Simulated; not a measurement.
# Valence band of Cs₂AgBiBr₆ at several photon energies

Cs₂AgBiBr₆, cubic, space group Fm3̄m (No. 225), a = 11.232 Å. Computed with LDA (a plane-wave cutoff of 420 eV and 4 × 4 × 4 k-points); the density of states was taken on 6 × 6 × 6 k-points. Each shell's density of states is weighted with its atomic cross section and its angular factor (linearly polarised light, analyser at 10°) and broadened (Gaussian of 0.6 eV, Lorentzian of 0.1 eV).

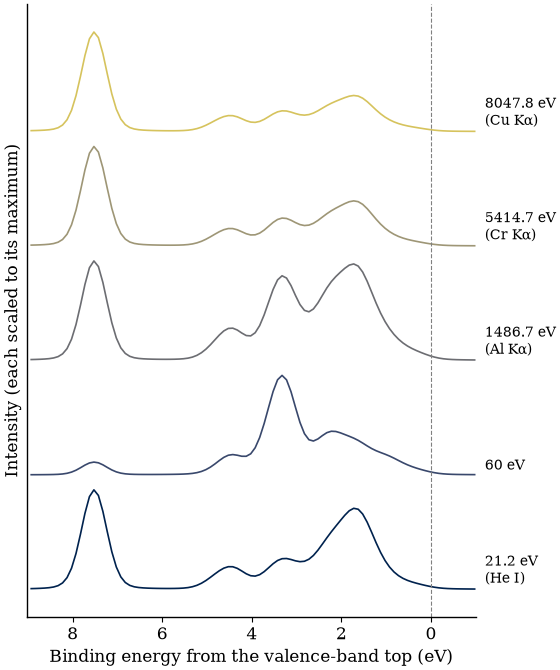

Shares of the plotted intensity:

| photon energy | Ag 4d (%) | Br 4p (%) | Cs 5p (%) |
| --- | --- | --- | --- |
| 21.2 eV (He I) | 3 | 65 | 31 |
| 60 eV | 87 | 6 | 5 |
| 1486.7 eV (Al Kα) | 29 | 46 | 22 |
| 5414.7 eV (Cr Kα) | 12 | 42 | 40 |
| 8047.8 eV (Cu Kα) | 8 | 38 | 45 |

Cs 5p gives 31 % of the plotted intensity at 21.2 eV and 45 % at 8047.8 eV. The share of Br 4p dips to 6 % at 60 eV. Other strong lines lie outside the plot: Br 4s at 14.2 eV (with 1486.7, 5414.7 and 8047.8 eV photons), Cs 5s at 20.7 eV (with 5414.7 and 8047.8 eV photons) and Bi 5d at 22.9 eV (with 60, 1486.7, 5414.7 and 8047.8 eV photons). Measured levels of such inner shells lie deeper. Spin–orbit coupling, left out here, splits the Bi 5d line. Deeper filled states (mostly Bi 6s, near 10.5 eV) aren't shown.

The levels are Kohn–Sham ones, so measured peaks can lie elsewhere, and satellites and background are missing. Spin–orbit coupling is left out. It splits the 6p states of Bi by over 1 eV, so the real states there look different. The Cs 5p level splits in two as well.

Cost of the run (SCF, states at listed k-points, bands and DOS, LDA, spin-polarised, Cs2AgBiBr6, 10 atoms, k-mesh 4×4×4, cutoff 420 eV, dense mesh 6×6×6): 45 s of wall time on 4 threads of Intel Xeon 6975P-C (Granite Rapids), shared host.
